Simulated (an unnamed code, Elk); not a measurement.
# SnS2 (model structure): second-harmonic generation and kin

Wanted: χ(2) of SnS2 (model structure) below and across the gap. The cell was made here by substitution or stacking, whether or not such a phase is known. The cell is first relaxed with the unnamed code.

Program: Elk 11.2.3 (patched build). Level of theory: DFT, PBE, all-electron APW+lo, Dirac cores, scalar-relativistic bands, independent-particle optical response without local fields. Results are calculated unless marked as measured.

### Step 1. The structure

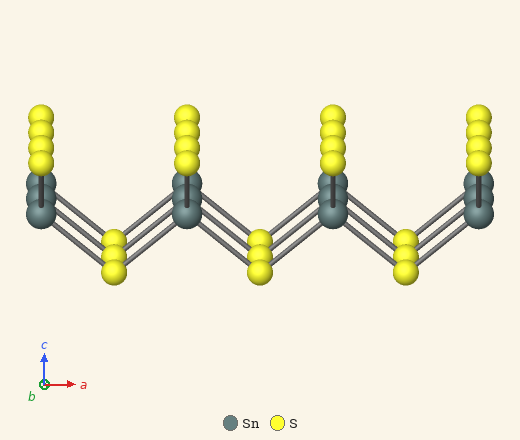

The starting structure, seen nearly edge on (tin teal, sulfur yellow). 3×3×1 cells are drawn. Some periodic images of atoms are drawn too.

The cell holds 3 atoms: 1 Sn and 2 S. Its edges and angles: a = 3.668 Å, b = 3.668 Å, c = 29.711 Å, α = 90.0°, β = 90.0°, γ = 90.0°. All Ge replaced by Sn in a single layer of GeS2. Vacuum lies along c. The height across the vacuum is the one that the program set for its solve, not the one typed.

### Step 2. Relaxation

The structure was built or cut out here, so it is relaxed before any spectrum is computed.

This step: DFT, PBE, plane-wave PAW, default files, scalar-relativistic, relaxation (unnamed code).

Input file input.yaml:

```yaml
crystal:
  lattice:
    - [3.66805766, 0.0, 0.0]
    - [0.0, 3.66805766, 0.0]
    - [0.0, 0.0, 18.80997154]
  atoms:
    - { symbol: Sn, position: [0.0, 0.5, 0.5] }
    - { symbol: S, position: [0.0, 0.0, 0.57856416] }
    - { symbol: S, position: [0.5, 0.5, 0.42143584] }
  periodic: [true, true, false]
kpoints:
  mp_grid: { grid: [6, 6, 1] }
scf:
  occupations: { method: fermi_dirac, width: 0.05 }
hamiltonian:
  xc: pbe
output:
  forces: true
  stress: true
relax:
  f_tol: 0.02
  max_steps: 50
  cell: {}
```

The run is started by

```console
$ dft run input.yaml --threads 4 --pin off --max-ram 8192MiB --backend cpu --events-out ev --progress --plain --runs-dir out
```

Numbers of over 12 decimals in the logs are rounded to 6 here.

What it wrote:

```text
[...]
F+E_penalty+E_count = -7829.22530515 eV   max|allowed force component| = 3.789e-3 eV/Å   (the final SCF, on the basis selected at the relaxed cell)
  cell:  # Å, volume = 425.4664 Å³
    - [3.784189, 0.0, 0]
    - [0.0, 3.784189, 0.0]
    - [0, 0.0, 29.711158]
  atoms:
    - { symbol: Sn, position: [0, 0.500000, 0.316547] }
    - { symbol: S, position: [0, 0.0, 0.368333] }
    - { symbol: S, position: [0.500000, 0.500000, 0.264762] }
[key lines of the parts left out:]
SCF converged after 6 iterations
Free energy (F): -7829.225305 eV
Fermi energy:    -5.374577 eV
P = ½ c Tr σ = 0.0361 N/m
```

The job ended after 6.8 s (4 threads of Arm Neoverse V2, shared host; peak memory 0.58 GiB; 24 s of CPU time).

With the open boundary the program solves in a cell lengthened to 29.7 Å along the normal; volumes below are of that cell.

Step by step:

| step | energy less that of the first step (eV) | largest force component (eV/Å) | volume (Å³) |
| --- | --- | --- | --- |
| 1 | 0.0000 | 1.2809 | 399.75 |
| 2 | -0.1517 | 0.2414 | 411.08 |
| 3 | -0.1694 | 0.0299 | 421.25 |
| 4 | -0.1707 | 0.0049 | 425.47 |
| 5* | -0.1719 | 0.0038 | 425.47 |

Relaxation steps marked * repeat the geometry before them on a plane-wave basis chosen anew for their cell, so energy and pressure can jump there.

Forces are held to the 8 operations that the run works with; a distortion that breaks them can't arise in this run.

| cell as run | before | after | change |
| --- | --- | --- | --- |
| a (Å) | 3.668 | 3.784 | +3.2 % |
| b (Å) | 3.668 | 3.784 | +3.2 % |

The atoms that moved most (Å, along periodic axes as changes of fractional coordinates times the final cell, across vacuum about the mean position):

| atom | dx | dy | dz | length |
| --- | --- | --- | --- | --- |
| S2 | 0.000 | 0.000 | 0.061 | 0.061 |
| S3 | 0.000 | 0.000 | -0.061 | 0.061 |

The relaxed structure:

```
Sn S
1.0
     3.78419    0.00000    0.00000
     0.00000    3.78419    0.00000
     0.00000    0.00000   29.71116
Sn S
1 2
Direct
  0.00000 0.50000 0.31655
  0.00000 0.00000 0.36833
  0.50000 0.50000 0.26476
```

The relaxation ends with a largest force component of 0.0038 eV/Å.

### Step 3. Ground state

The self-consistent density comes first; it also tells whether there is a gap, which decides the occupations and the need for a Drude term.

This step: DFT, PBE, all-electron APW+lo, Dirac cores, scalar-relativistic bands, ground state (Elk 11.2.3 (patched build)).

The cell differs from the one that the last finished run ended in (c 29.711 → 18.810 Å).

Input file elk.in:

```
tasks
  0
  120

xctype
  20

nempty
  30

lorbcnd
  .true.

rgkmax
  7.0

swidth
  0.0018375

maxscl
  100

epsengy
  1e-05

sppath
  './'

avec
  7.151081544201 0.000000000000 0.000000000000
  0.000000000000 7.151081544201 0.000000000000
  0.000000000000 0.000000000000 35.545694622605

atoms
  2
  'Sn.in'
  1
  0.000000000000 0.500000000000 0.500000000000   0.000 0.000 0.000
  'S.in'
  2
  1.000000000000 0.000000000000 0.581797227300   0.000 0.000 0.000
  0.500000000000 0.500000000000 0.418202772700   0.000 0.000 0.000

ngridk
  15 15 1
```

The run is started by

```console
$ OMP_NUM_THREADS=4 elk
```

What it wrote:

```text
┌─────────────────────────┐
│ Elk code version 11.2.3 │
└─────────────────────────┘

All units are atomic (Hartree, Bohr, etc.)

┌─────────────────────────────────────────────────┐
│ Ground-state run starting from atomic densities │
└─────────────────────────────────────────────────┘

Lattice vectors :
   7.151081544       0.000000000       0.000000000
   0.000000000       7.151081544       0.000000000
   0.000000000       0.000000000       35.54569462

Reciprocal lattice vectors :
  0.8786342693       0.000000000       0.000000000
[...]
atom 2                    :    14.14700477     (  0.1459793568E-03)
 total in muffin-tins        :    76.12848154
 total calculated charge     :    81.99964476
 total charge                :    82.00000000
 error                       :   0.3552379980E-03

┌──────────────────────────────┐
│ Self-consistent loop stopped │
└──────────────────────────────┘

Warning : core states of species 1 leak from the muffin-tin :   0.1449525767E-03

Warning : core states of species 2 leak from the muffin-tin :   0.1459793568E-03

Warning : the occupied levels lie far from the species files' linearisation energy :   0.3763772254

Wrote STATE.OUT
[key lines of the parts left out:]
total energy                :     -6977.5035395067
```

This step gave:

* total energy: -6978 Ha
* Fermi energy: -2.660 eV
* DOS at the Fermi level: 7.47e-7 states/eV/cell
* gap on the k-mesh: 1.448 eV
* direct gap on the mesh: 1.715 eV

There is a gap, 1.45 eV on this mesh (points off the mesh can give less).

### Step 4. Independent particles

The spectrum is a sum over vertical transitions between filled and empty bands at the fixed density, so many empty bands are needed.

This step: DFT, PBE, all-electron APW+lo, Dirac cores, scalar-relativistic bands, independent-particle optical response without local fields (Elk 11.2.3 (patched build)).

Changes to elk.in since step 3:

```diff
@@ -1,4 +1,7 @@
 tasks
-  0
-  120
+  121
+
+optcomp
+  1 1
+  3 3
 
@@ -17,9 +20,7 @@
 swidth
-  0.0018375
+  0.0036749
 
-maxscl
-  100
-
-epsengy
-  1e-05
+wplot
+  400 100 0
+  0.0 0.55124
```

The run is started by

```console
$ OMP_NUM_THREADS=4 elk
```

What it wrote:

```text
┌─────────────────────────────────┐
│ Elk code version 11.2.3 started │
└─────────────────────────────────┘

Info(readinput): the functional depends on the density's gradient
 muffin-tin radial points multiplied by    2.00000
 (not where nrmtscf is given)

┌────────────────────┐
│ Current task : 121 │
└────────────────────┘
Info(checkmt): changed muffin-tin radius of species 1 (Sn) from   2.6000 to   2.4692
Info(checkmt): changed muffin-tin radius of species 2 (S) from   2.2000 to   2.0893

Info(findsymcrys): atomic basis shift (lattice) :
   0.000000000      0.5000000000      0.5000000000
See GEOMETRY.OUT for new atomic positions

Info(dielectric):
 dielectric tensor written to EPSILON_ij.OUT
 optical conductivity written to SIGMA_ij.OUT
 for components
  i = 1, j = 1
  i = 3, j = 3

┌──────────────────┐
│ Elk code stopped │
└──────────────────┘
```

Numbers from this step:

```
static polarisability along x : 2.470 Å
strongest absorbance peak     : 4.964 eV
peak absorbance               : 13.89 %
```

The absorbance of the free sheet, E ∥ x has structure finer than the step of the table below, so its rows give means over 1 eV, whole bins alone (the curve runs from 0 to 15.0 eV). Peaks (eV: height): 4.1: 12.7, 4.4: 11.7, 5.0: 13.9, 6.6: 11.9, 8.0: 13.1, 9.2: 11.1, 10.9: 9.42.

Values under the direct gap are tails of Lorentzian lines. The absorbance of the free sheet, E ∥ x by photon energy; means over each step:

| photon energy (eV) | absorbance of the free sheet, E ∥ x (%) |
| --- | --- |
| 1 | 0.0342 |
| 2 | 0.758 |
| 3 | 0.983 |
| 4 | 8.26 |
| 5 | 10.7 |
| 6 | 8.62 |
| 7 | 10.6 |
| 8 | 11.5 |
| 9 | 8.81 |
| 10 | 6.46 |
| 11 | 7.84 |
| 12 | 4.25 |
| 13 | 3.06 |
| 14 | 2.85 |

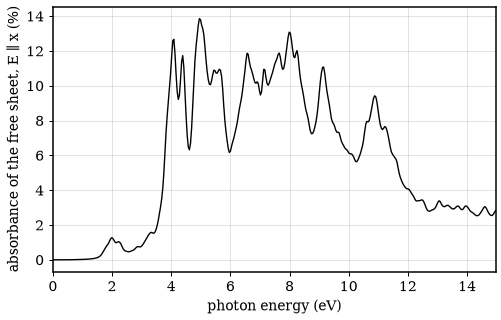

Absorbance of the free sheet, E ∥ x against photon energy.

### Step 5. Second-harmonic generation

χ(2) couples two photons to one and vanishes in a crystal with a centre of inversion.

This step: DFT, PBE, all-electron APW+lo, Dirac cores, scalar-relativistic bands, independent-particle second-harmonic generation (Elk 11.2.3 (patched build)).

Changes to elk.in since step 4:

```diff
@@ -1,7 +1,7 @@
 tasks
-  121
+  125
 
 optcomp
-  1 1
-  3 3
+  1 1 3
+  3 1 1
 
@@ -20,7 +20,7 @@
 swidth
-  0.0036749
+  0.0018375
 
 wplot
-  400 100 0
-  0.0 0.55124
+  240 100 0
+  0.0 0.2205
```

The run is started by

```console
$ OMP_NUM_THREADS=4 elk
```

What it wrote:

```text
┌─────────────────────────────────┐
│ Elk code version 11.2.3 started │
└─────────────────────────────────┘

Info(readinput): the functional depends on the density's gradient
 muffin-tin radial points multiplied by    2.00000
 (not where nrmtscf is given)

Info(elk): several copies of Elk may be running in this path
(this could be intentional, or result from a previous crash,
 or arise from an incorrect MPI compilation)

┌────────────────────┐
│ Current task : 125 │
└────────────────────┘
Info(checkmt): changed muffin-tin radius of species 1 (Sn) from   2.6000 to   2.4692
[...]
Info(findsymcrys): atomic basis shift (lattice) :
   0.000000000      0.5000000000      0.5000000000
See GEOMETRY.OUT for new atomic positions

Info(nonlinopt):
 Following the convention in Phys. Rev. B 48, 11705 (1993) and
 Phys. Rev. B 53, 10751 (1996), the second-order response
 functions χ_II(-2ω;ω,ω), η_II(-2ω;ω,ω) and i/2ω σ_II(-2ω;ω,ω)
 were written to the files CHI_II_2WWW_abc.OUT,
 ETA_II_2WWW_abc.OUT and SIGMA_II_2WWW_abc.OUT, respectively

 The total second-order response function χ(-2ω;ω,ω) was
 written to the file CHI_2WWW_abc.OUT

 This was done for Cartesian components :
  a = 1, b = 1, c = 3
  a = 3, b = 1, c = 1

┌──────────────────┐
│ Elk code stopped │
└──────────────────┘
```

This step gave:

| Item | Value |
| --- | --- |
| largest chi(2) component at low energy | 22.98 nm pm/V |
| largest chi(2) at a resonance | 596.0 nm pm/V |

The |χ(2)(−2ω;ω,ω)| by pump photon energy; values in nm pm/V:

| pump photon energy (eV) | xxz | zxx |
| --- | --- | --- |
| 0.5 | 20.5 | 23.2 |
| 1.0 | 95.7 | 64.2 |
| 1.5 | 126 | 289 |
| 2.0 | 217 | 213 |
| 2.5 | 194 | 158 |
| 3.0 | 231 | 202 |
| 3.5 | 129 | 234 |
| 4.0 | 90.7 | 516 |
| 4.5 | 128 | 49.5 |
| 5.0 | 187 | 103 |
| 5.5 | 245 | 52.2 |

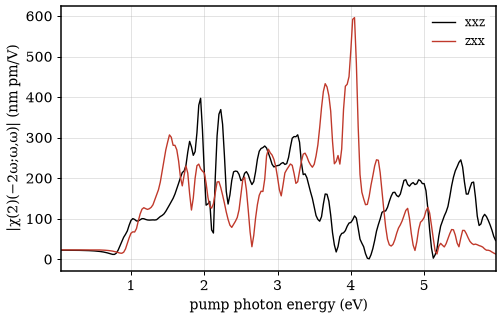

|χ(2)(−2ω;ω,ω)| against pump photon energy.

### Step 6. Summary of results

| Quantity | Value |
| --- | --- |
| static polarisability along x | 2.47 Å |
| strongest absorbance peak | 4.96 eV |
| peak absorbance | 13.9 % |
| largest chi(2) component at low energy (second-harmonic generation, zxx) | 23.0 nm pm/V |

In words: The largest component at low energy is 23.0 nm pm/V; the highest resonance of the components run reaches 596 nm pm/V on the program's fine grid, a height that hangs on mesh and broadening. Excitons and phonon-assisted transitions are missing, and so are local fields; PBE gaps are as a rule too small, which pulls the onset down and the polarisability up. Spin-orbit coupling is left out although heavy atoms are present. The sum runs over mesh points, so small or evenly spaced maxima can still be ripples of the mesh. In the base run the cell is 18.8 Å high, and the in-plane polarisability is (ε − 1) times that height over 4π; a run in another cell uses its own height. These are independent-particle sums without local fields or excitons, and a gap that is too small makes χ(2) too large. The scripts print values over the cell's volume; the tables give them times the cell height, 1.88 nm. Besides steps told in other documents, this task had 3 steps that ran out of time; those not told in a step above aren't shown.

[Machine, clock and banner lines and Python warnings are left out of the logs.]

[Logs are printed without paths, hosts, clocks, repeated set-up lines and the standing remarks that a program may print on its own settings, such as how far it seeks lower states.]

[Hosts, paths, dates, database ids (printed as entryN), source tags and the programs' standing remarks are cut or masked in the printed files.]
